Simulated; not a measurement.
# C2H6GaNO: molecular dynamics (part 1 of 2)

The run: molecular dynamics of C2H6GaNO, SMILES COC=[N][GaH2]. Method and program: RKS BLYP/def2-SVP.

The geometry comes from this level: PBE0-D4/def2-TZVP. Figures and captions count atoms from 1; the log counts them from 0 in places.

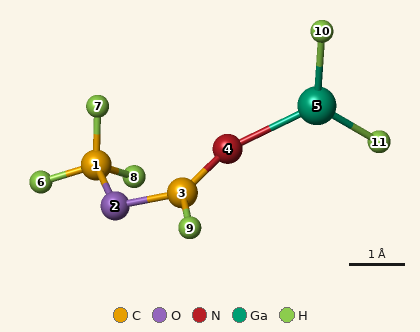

The starting structure (ball-and-stick view, seen at a tilt; atoms are numbered from 1 in the order of the input). Sticks mark near contacts. Bond lengths as drawn: C–H 1.09 to 1.10 Å, C–N 1.24 Å, C–O 1.34 to 1.42 Å, Ga–H 1.56 Å and Ga–N 1.81 Å.

Input file:
```yaml
crystal:
  periodic: [false, false, false]
  atoms:
    - {symbol: C, position_ang: [-1.877204, -0.303388, 0.382427]}
    - {symbol: O, position_ang: [-0.906292, -0.333640, 1.415790]}
    - {symbol: C, position_ang: [0.361702, -0.109014, 1.028940]}
    - {symbol: N, position_ang: [0.728402, 0.116199, -0.137864]}
    - {symbol: Ga, position_ang: [2.054939, 0.468608, -1.317832]}
    - {symbol: H, position_ang: [-2.833082, -0.501690, 0.863147]}
    - {symbol: H, position_ang: [-1.892632, 0.673146, -0.106539]}
    - {symbol: H, position_ang: [-1.665104, -1.064993, -0.371173]}
    - {symbol: H, position_ang: [1.000434, -0.160464, 1.917368]}
    - {symbol: H, position_ang: [2.336497, 1.972071, -1.629286]}
    - {symbol: H, position_ang: [2.692320, -0.756835, -2.044978]}
basis:
  gaussian: {orbitals: def2-SVP}
hamiltonian: {xc: {name: BLYP}}
md: {timestep: 2 fs, n_steps: 30, ensemble: nve, temperature: 700, initial_velocities: maxwell_boltzmann, seed: 395}
```

Run on 4 threads of Intel Xeon, 15 GiB of memory available, shared host.

Run as:
```bash
dft run in.yaml --threads 4 --pin off --events-out ev --progress --plain --max-ram 10444MiB
```

Output:
```
Functional definition: BLYP
  name "BLYP"
  cite "Becke, Phys. Rev. A 38, 3098 (1988) doi:10.1103/PhysRevA.38.3098"
  cite "Lee, Yang & Parr, Phys. Rev. B 37, 785 (1988) doi:10.1103/PhysRevB.37.785"
  parameter beta = 0.0042
  parameter a = 0.04918
  parameter b = 0.132
  parameter c = 0.2533
  parameter d = 0.349
  exchange = b88_x(beta = beta)
  correlation = lyp_c(a = a, b = b, c = c, d = d)
1334 factors; their error is unknown
mean field evaluation 1: about -58062.6713 eV, gradient 7.8e1 eV
mean field evaluation 2: about -57999.7635 eV, gradient 1.5e2 eV
mean field evaluation 4: about -58074.4108 eV, gradient 1.9e1 eV
mean field evaluation 8: about -58075.1976 eV, gradient 3.1e-1 eV
mean field evaluation 16: about -58075.1392 eV, gradient 6.2e-4 eV
mean field -58075.13924181 eV, -2134.2220023932 hartree, gradient 1.8e-5 eV, S^2 0.000000; 0 other end points of the search recorded, 0 dependent functions left out
the calculation of the forces begins
reference -58075.13960802 eV, -2134.2220158511 hartree; 32, 32 occupied and 86, 86 virtual orbitals, 1334 factors
md step     0: t =     0.00 fs  T =   700.0 K  F+E_penalty+E_count = -58075.13924181 eV  E_kin = 0.814338 eV  conserved = -58074.32490381 eV  (31 SCF iters)
these checks for a lower state are left out or cut short: starts, cluster_reference, orbital_swaps, neighbouring_geometries, increment
1334 factors; their error is unknown
mean field -58074.70666601 eV, -2134.2061055258 hartree, gradient 8.4e-6 eV, S^2 0.000000; 0 other end points of the search recorded, 0 dependent functions left out
the calculation of the forces begins
reference -58074.70703437 eV, -2134.2061190627 hartree; 32, 32 occupied and 86, 86 virtual orbitals, 1334 factors
md step     1: t =     2.00 fs  T =   465.5 K  F+E_penalty+E_count = -58074.70666601 eV  E_kin = 0.541514 eV  conserved = -58074.16515161 eV  (31 SCF iters)
[... from here on the SCF iterations and repeated set-up lines of each step are left out, up to the last step ...]
md step     2: t =     4.00 fs  T =   383.5 K  F+E_penalty+E_count = -58074.67406948 eV  E_kin = 0.446109 eV  conserved = -58074.22796077 eV  (31 SCF iters)
md step     3: t =     6.00 fs  T =   366.6 K  F+E_penalty+E_count = -58074.64998203 eV  E_kin = 0.426423 eV  conserved = -58074.22355949 eV  (31 SCF iters)
md step     4: t =     8.00 fs  T =   282.4 K  F+E_penalty+E_count = -58074.51667501 eV  E_kin = 0.328566 eV  conserved = -58074.18810907 eV  (32 SCF iters)
md step     5: t =    10.00 fs  T =   510.7 K  F+E_penalty+E_count = -58074.91398329 eV  E_kin = 0.594083 eV  conserved = -58074.31989988 eV  (32 SCF iters)
md step     6: t =    12.00 fs  T =   382.6 K  F+E_penalty+E_count = -58074.65281795 eV  E_kin = 0.445045 eV  conserved = -58074.20777322 eV  (32 SCF iters)
md step     7: t =    14.00 fs  T =   273.9 K  F+E_penalty+E_count = -58074.58473047 eV  E_kin = 0.318684 eV  conserved = -58074.26604668 eV  (33 SCF iters)
md step     8: t =    16.00 fs  T =   292.1 K  F+E_penalty+E_count = -58074.58121035 eV  E_kin = 0.339869 eV  conserved = -58074.24134109 eV  (31 SCF iters)
md step     9: t =    18.00 fs  T =   324.9 K  F+E_penalty+E_count = -58074.64536675 eV  E_kin = 0.377968 eV  conserved = -58074.26739915 eV  (31 SCF iters)
md step    10: t =    20.00 fs  T =   464.1 K  F+E_penalty+E_count = -58074.78723970 eV  E_kin = 0.539848 eV  conserved = -58074.24739157 eV  (31 SCF iters)
md step    11: t =    22.00 fs  T =   451.5 K  F+E_penalty+E_count = -58074.79324268 eV  E_kin = 0.525197 eV  conserved = -58074.26804602 eV  (31 SCF iters)
md step    12: t =    24.00 fs  T =   282.6 K  F+E_penalty+E_count = -58074.55718780 eV  E_kin = 0.328764 eV  conserved = -58074.22842412 eV  (32 SCF iters)
md step    13: t =    26.00 fs  T =   359.4 K  F+E_penalty+E_count = -58074.65764330 eV  E_kin = 0.418151 eV  conserved = -58074.23949184 eV  (31 SCF iters)
md step    14: t =    28.00 fs  T =   344.0 K  F+E_penalty+E_count = -58074.65094137 eV  E_kin = 0.400216 eV  conserved = -58074.25072569 eV  (31 SCF iters)
md step    15: t =    30.00 fs  T =   368.9 K  F+E_penalty+E_count = -58074.61528999 eV  E_kin = 0.429161 eV  conserved = -58074.18612909 eV  (31 SCF iters)
md step    16: t =    32.00 fs  T =   475.8 K  F+E_penalty+E_count = -58074.86467947 eV  E_kin = 0.553505 eV  conserved = -58074.31117466 eV  (32 SCF iters)
md step    17: t =    34.00 fs  T =   255.6 K  F+E_penalty+E_count = -58074.45681529 eV  E_kin = 0.297392 eV  conserved = -58074.15942319 eV  (32 SCF iters)
md step    18: t =    36.00 fs  T =   375.6 K  F+E_penalty+E_count = -58074.66613325 eV  E_kin = 0.437006 eV  conserved = -58074.22912707 eV  (31 SCF iters)
md step    19: t =    38.00 fs  T =   396.2 K  F+E_penalty+E_count = -58074.67472963 eV  E_kin = 0.460880 eV  conserved = -58074.21384950 eV  (31 SCF iters)
md step    20: t =    40.00 fs  T =   411.2 K  F+E_penalty+E_count = -58074.66648465 eV  E_kin = 0.478356 eV  conserved = -58074.18812881 eV  (31 SCF iters)
md step    21: t =    42.00 fs  T =   553.9 K  F+E_penalty+E_count = -58074.93052109 eV  E_kin = 0.644332 eV  conserved = -58074.28618875 eV  (31 SCF iters)
md step    22: t =    44.00 fs  T =   321.3 K  F+E_penalty+E_count = -58074.52591076 eV  E_kin = 0.373783 eV  conserved = -58074.15212797 eV  (31 SCF iters)
md step    23: t =    46.00 fs  T =   379.6 K  F+E_penalty+E_count = -58074.71931643 eV  E_kin = 0.441589 eV  conserved = -58074.27772695 eV  (32 SCF iters)
md step    24: t =    48.00 fs  T =   401.9 K  F+E_penalty+E_count = -58074.70218576 eV  E_kin = 0.467536 eV  conserved = -58074.23464987 eV  (31 SCF iters)
md step    25: t =    50.00 fs  T =   379.7 K  F+E_penalty+E_count = -58074.67520107 eV  E_kin = 0.441712 eV  conserved = -58074.23348950 eV  (32 SCF iters)
md step    26: t =    52.00 fs  T =   498.4 K  F+E_penalty+E_count = -58074.85477621 eV  E_kin = 0.579865 eV  conserved = -58074.27491113 eV  (32 SCF iters)
md step    27: t =    54.00 fs  T =   293.7 K  F+E_penalty+E_count = -58074.58557174 eV  E_kin = 0.341682 eV  conserved = -58074.24388988 eV  (32 SCF iters)
md step    28: t =    56.00 fs  T =   246.0 K  F+E_penalty+E_count = -58074.53926731 eV  E_kin = 0.286132 eV  conserved = -58074.25313494 eV  (32 SCF iters)
md step    29: t =    58.00 fs  T =   457.2 K  F+E_penalty+E_count = -58074.79648311 eV  E_kin = 0.531930 eV  conserved = -58074.26455267 eV  (31 SCF iters)
these checks for a lower state are left out or cut short: starts, cluster_reference, orbital_swaps, neighbouring_geometries, increment
1334 factors; their error is unknown
mean field -58074.68108869 eV, -2134.2051655766 hartree, gradient 1.4e-5 eV, S^2 0.000000; 0 other end points of the search recorded, 0 dependent functions left out
the calculation of the forces begins
reference -58074.68146082 eV, -2134.2051792524 hartree; 32, 32 occupied and 86, 86 virtual orbitals, 1334 factors
1334 factors; their error is unknown
mean field evaluation 256: about -57994.8523 eV, gradient 1.6e2 eV
mean field -58074.68108869 eV, -2134.2051655766 hartree, gradient 1.6e-5 eV, S^2 0.000000; 1 other end points of the search recorded, 0 dependent functions left out
the calculation of the forces begins
reference -58074.68146082 eV, -2134.2051792524 hartree; 32, 32 occupied and 86, 86 virtual orbitals, 1334 factors
md step    30: t =    60.00 fs  T =   379.0 K  F+E_penalty+E_count = -58074.68108869 eV  E_kin = 0.440920 eV  conserved = -58074.24016846 eV  (31 SCF iters)
```

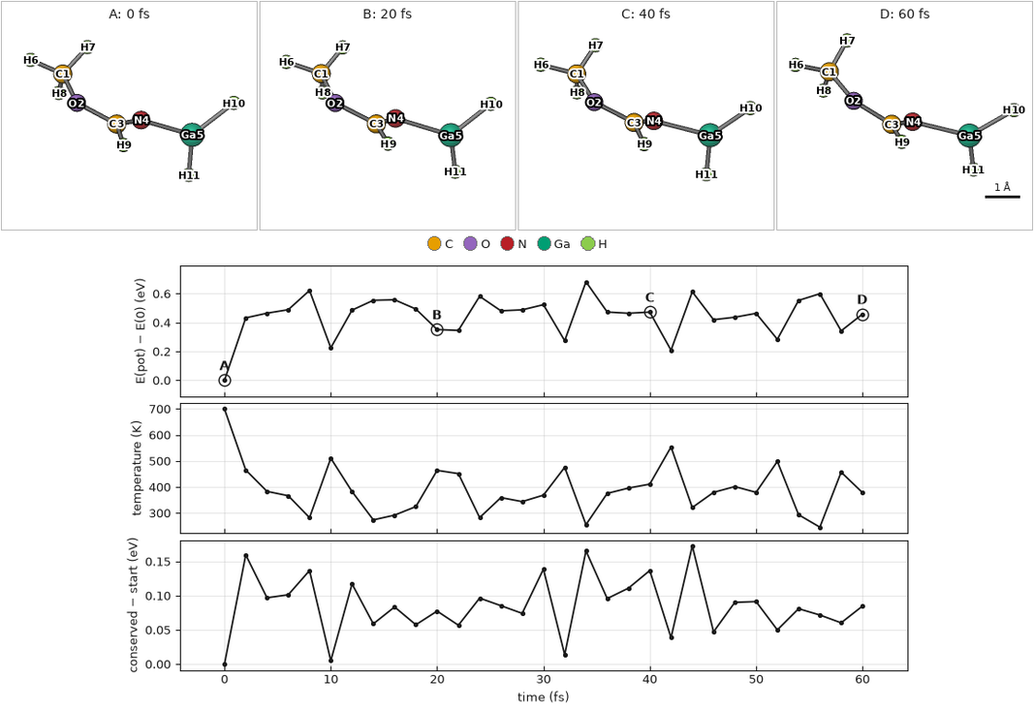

Frames of the molecular dynamics (ball-and-stick, seen at a tilt) above the curves, on which the letters mark them. The trajectory kept here has 31 frames over 60 fs. The temperature starts at 700 K, ranges from 246 to 700 K and averages 387 K over the second half. The potential energy ends 0.458 eV above its first value. The conserved quantity stays within 0.17 eV. After an unweighted best fit of the last frame on the first, the root-mean-square displacement is 0.29 Å, and H10 has moved furthest (0.48 Å).

```
Total energy: -58074.68146082 eV, -2134.2051792524 hartree
Atom 0 at    -2.101020    -0.356093     0.572470 Å, force     0.334406    -3.213642    -0.277089 eV/Å
Atom 1 at    -0.915680    -0.233837     1.421271 Å, force    -0.804255    -0.373466     0.080187 eV/Å
Atom 2 at     0.348505    -0.132343     0.943483 Å, force    -0.367036     0.699140    -1.312750 eV/Å
Atom 3 at     0.662076    -0.046925    -0.298812 Å, force     0.103096    -0.023246     0.882034 eV/Å
Atom 4 at     2.118346     0.492175    -1.313300 Å, force     0.408754    -0.384348    -0.534037 eV/Å
Atom 5 at    -2.929334    -0.660850     1.327690 Å, force     1.003933     0.273296    -1.227458 eV/Å
Atom 6 at    -2.356344     0.576243     0.099686 Å, force    -0.121830     0.993241    -0.495942 eV/Å
Atom 7 at    -1.949518    -1.217479    -0.335609 Å, force    -0.345380     2.031550     2.315953 eV/Å
Atom 8 at     0.988132    -0.027736     1.842125 Å, force     0.350897    -0.198976    -0.014262 eV/Å
Atom 9 at     2.619331     2.006160    -1.335178 Å, force    -0.208698    -0.091531     0.124925 eV/Å
Atom 10 at     2.775173    -0.556545    -2.380361 Å, force    -0.353888     0.287982     0.458438 eV/Å
Dipole moment:    -0.228094     0.005716     0.195097 e Å
```

Trajectory as extended XYZ (Å, eV, eV/Å), 31 frames, from step=0 to step=30:
```
11
Properties=species:S:1:pos:R:3:forces:R:3 step=0 time_fs=0.0 energy=-58075.13924 temperature=700.0
C    -1.8772   -0.3034    0.3824   -0.1770  -0.0321   0.0566
O    -0.9063   -0.3336    1.4158   -0.3039  -0.1445   0.6940
C     0.3617   -0.1090    1.0289   -0.1184  -0.1583   0.9368
N     0.7284    0.1162   -0.1379    0.3599   0.2308  -1.2124
Ga    2.0549    0.4686   -1.3178    0.3170   0.0858  -0.2881
H    -2.8331   -0.5017    0.8631   -0.5482  -0.1028   0.2038
H    -1.8926    0.6731   -0.1065   -0.0535   0.4927  -0.3064
H    -1.6651   -1.0650   -0.3712    0.0604  -0.3783  -0.4391
H     1.0004   -0.1605    1.9174    0.3757  -0.0286   0.5102
H     2.3365    1.9721   -1.6293    0.0198   0.2042  -0.0497
H     2.6923   -0.7568   -2.0450    0.0681  -0.1689  -0.1058
11
Properties=species:S:1:pos:R:3:forces:R:3 step=1 time_fs=2.0 energy=-58074.70667 temperature=465.5
C    -1.8754   -0.3162    0.3742   -0.3371   5.4137   1.5249
O    -0.8970   -0.3312    1.4174   -0.7985  -0.1931   0.7817
C     0.3602   -0.1039    1.0578    0.9225   0.2178  -2.5275
N     0.7131    0.1100   -0.1699   -0.5424  -0.3407   1.9967
Ga    2.0549    0.4689   -1.3149    0.7960  -0.6656  -0.7429
H    -2.8092   -0.5095    0.8620   -1.0951  -0.1493   0.5188
H    -1.9161    0.7987   -0.1369    0.0723  -2.4387   0.9101
H    -1.6849   -1.0199   -0.3204    0.9288  -2.7961  -3.0979
H     1.0287   -0.1724    1.9229    0.2564   0.0529   0.4426
H     2.3372    1.9570   -1.6124    0.0910   0.4806  -0.1216
H     2.7436   -0.7708   -2.1160   -0.2938   0.4185   0.3151
11
Properties=species:S:1:pos:R:3:forces:R:3 step=2 time_fs=4.0 energy=-58074.67407 temperature=383.5
C    -1.8746   -0.3116    0.3710   -0.3825   2.7288  -0.5372
O    -0.8896   -0.3293    1.4209   -1.1521  -0.1847   0.7694
C     0.3617   -0.0982    1.0785    1.8369   0.2896  -3.9478
N     0.6962    0.1028   -0.1965   -0.8840  -0.5766   3.7946
Ga    2.0554    0.4688   -1.3124    1.1024  -0.8620  -1.0409
H    -2.8272   -0.5231    0.8808   -0.1586   0.0057   0.0164
H    -1.9368    0.8309   -0.1325    0.2018  -2.8108   0.9802
H    -1.6692   -1.0819   -0.3881    0.1614   0.0886  -0.2764
H     1.0668   -0.1823    1.9454   -0.3261   0.1515  -0.2061
H     2.3413    1.9604   -1.6001    0.1029   0.4770  -0.1201
H     2.7836   -0.7688   -2.1749   -0.5021   0.6928   0.5678
11
Properties=species:S:1:pos:R:3:forces:R:3 step=3 time_fs=6.0 energy=-58074.64998 temperature=366.6
C    -1.8751   -0.2982    0.3659   -0.6365  -0.7494  -0.8373
O    -0.8850   -0.3278    1.4263   -1.1079  -0.1070   0.6522
C     0.3692   -0.0915    1.0865    1.8073   0.1410  -4.2447
N     0.6769    0.0941   -0.2126   -0.6950  -0.5349   4.2767
Ga    2.0565    0.4682   -1.3104    1.1480  -0.5805  -1.1070
H    -2.8513   -0.5364    0.9001    0.7747   0.1387  -0.5214
H    -1.9498    0.7555   -0.0905    0.2370  -1.2352   0.2558
H    -1.6472   -1.1405   -0.4665   -0.3697   1.8158   1.5401
H     1.0924   -0.1865    1.9600   -0.6517   0.2193  -0.6060
H     2.3494    1.9821   -1.5924    0.0463   0.2044  -0.0465
H     2.8043   -0.7403   -2.2121   -0.5526   0.6878   0.6382
11
Properties=species:S:1:pos:R:3:forces:R:3 step=4 time_fs=8.0 energy=-58074.51667 temperature=282.4
C    -1.8777   -0.2873    0.3582   -0.1068  -5.9758   1.4019
O    -0.8831   -0.3265    1.4332   -0.7362   0.0535   0.4294
C     0.3824   -0.0843    1.0809    0.6881  -0.1317  -3.9453
N     0.6557    0.0839   -0.2169   -0.0859  -0.2991   3.6531
Ga    2.0582    0.4673   -1.3091    0.8916  -0.0364  -0.9015
H    -2.8458   -0.5445    0.8995    0.7571   0.1041  -0.5543
H    -1.9537    0.6327   -0.0387   -0.0629   3.9154  -1.9284
H    -1.6394   -1.1296   -0.4859   -0.4481   1.8578   1.7135
H     1.0931   -0.1822    1.9514   -0.4115   0.2256  -0.4406
H     2.3592    2.0115   -1.5865   -0.0412  -0.1425   0.0550
H     2.8039   -0.6854   -2.2249   -0.4443   0.4289   0.5171
11
Properties=species:S:1:pos:R:3:forces:R:3 step=5 time_fs=10.0 energy=-58074.91398 temperature=510.7
C    -1.8805   -0.2955    0.3550    0.4818  -2.3453   1.4692
O    -0.8830   -0.3252    1.4412   -0.3250   0.1570   0.1405
C     0.3978   -0.0776    1.0626   -0.9366  -0.4700  -2.8777
N     0.6343    0.0728   -0.2112    0.8107   0.0539   1.9377
Ga    2.0603    0.4664   -1.3083    0.3426   0.6310  -0.4075
H    -2.8112   -0.5485    0.8777   -0.3009  -0.1430   0.0187
H    -1.9600    0.6599   -0.0607    0.0142   2.1281  -0.9994
H    -1.6488   -1.0476   -0.4397    0.0058   0.2689   0.2973
H     1.0780   -0.1693    1.9259    0.1814   0.1982   0.1089
H     2.3675    2.0355   -1.5785   -0.1183  -0.3857   0.1428
H     2.7865   -0.6141   -2.2178   -0.1557  -0.0932   0.1695
11
Properties=species:S:1:pos:R:3:forces:R:3 step=6 time_fs=12.0 energy=-58074.65282 temperature=382.6
C    -1.8819   -0.3113    0.3566    0.3346   4.7856   2.6838
O    -0.8836   -0.3234    1.4495   -0.1679   0.1754  -0.2301
C     0.4102   -0.0724    1.0351   -2.0984  -0.8516  -0.3165
N     0.6151    0.0620   -0.2001    1.7805   0.4670  -0.8858
Ga    2.0627    0.4658   -1.3076   -0.3595   1.2758   0.2594
H    -2.7882   -0.5581    0.8566   -1.3180  -0.3203   0.5677
H    -1.9658    0.7686   -0.1210    0.1562  -1.6743   0.7988
H    -1.6580   -0.9553   -0.3822    1.1098  -2.8324  -3.0663
H     1.0698   -0.1488    1.9046    0.4658   0.1935   0.3376
H     2.3713    2.0448   -1.5650   -0.1594  -0.4494   0.1971
H     2.7632   -0.5464   -2.2043    0.2563  -0.7693  -0.3456
11
Properties=species:S:1:pos:R:3:forces:R:3 step=7 time_fs=14.0 energy=-58074.58473 temperature=273.9
C    -1.8821   -0.3117    0.3667    0.4111   3.2646   0.3851
O    -0.8847   -0.3212    1.4573   -0.2311   0.2036  -0.5533
C     0.4159   -0.0699    1.0065   -2.3735  -1.1437   3.3406
N     0.6008    0.0524   -0.1914    2.5706   0.8416  -4.1041
Ga    2.0649    0.4659   -1.3069   -0.8456   1.4879   0.6932
H    -2.8157   -0.5798    0.8573   -0.5118  -0.0878   0.1353
H    -1.9656    0.8132   -0.1508    0.1334  -2.4456   1.2772
H    -1.6246   -0.9714   -0.4420    0.3200  -0.8097  -0.6566
H     1.0795   -0.1209    1.8962    0.1744   0.1783  -0.0596
H     2.3689    2.0368   -1.5440   -0.1487  -0.3229   0.2067
H     2.7496   -0.5081   -2.2040    0.5012  -1.1664  -0.6644
11
Properties=species:S:1:pos:R:3:forces:R:3 step=8 time_fs=16.0 energy=-58074.58121 temperature=292.1
C    -1.8810   -0.3016    0.3781    0.0146   0.1502  -1.1535
O    -0.8863   -0.3186    1.4637   -0.2300   0.2274  -0.7153
C     0.4139   -0.0711    0.9887   -2.1964  -1.1082   5.2561
N     0.5936    0.0451   -0.1941    2.7999   0.9417  -5.5859
Ga    2.0666    0.4669   -1.3058   -0.7945   0.9277   0.5114
H    -2.8627   -0.6050    0.8631    0.8144   0.2602  -0.4657
H    -1.9603    0.7641   -0.1316    0.0743  -1.5843   1.0011
H    -1.5791   -1.0185   -0.5269   -0.5654   1.0295   1.7735
H     1.0959   -0.0862    1.8855   -0.1509   0.0855  -0.3646
H     2.3609    2.0165   -1.5151   -0.0786  -0.0332   0.1609
H     2.7553   -0.5145   -2.2291    0.3127  -0.8965  -0.4179
11
Properties=species:S:1:pos:R:3:forces:R:3 step=9 time_fs=18.0 energy=-58074.64537 temperature=324.9
C    -1.8799   -0.2910    0.3858   -0.0186  -3.7687  -0.0987
O    -0.8884   -0.3154    1.4684   -0.0429   0.2476  -0.6756
C     0.4049   -0.0759    0.9877   -1.8243  -0.7002   3.5662
N     0.5941    0.0404   -0.2122    2.2491   0.6407  -3.8769
Ga    2.0679    0.4684   -1.3043   -0.3904  -0.0068  -0.0396
H    -2.8786   -0.6202    0.8511    1.1615   0.3496  -0.5018
H    -1.9522    0.6543   -0.0741   -0.1427   1.9278  -0.5930
H    -1.5551   -1.0262   -0.5440   -0.7635   1.2929   2.1817
H     1.1064   -0.0481    1.8609   -0.1724  -0.0466  -0.1676
H     2.3498    1.9949   -1.4800    0.0324   0.3192   0.0742
H     2.7729   -0.5552   -2.2703   -0.0883  -0.2557   0.1310
```

Timing: the run behind this (11 atoms in its input) needed 25 s (wall time) on 4 threads of Intel Xeon Platinum 8488C. The machine was shared with other jobs. The program was a development build.
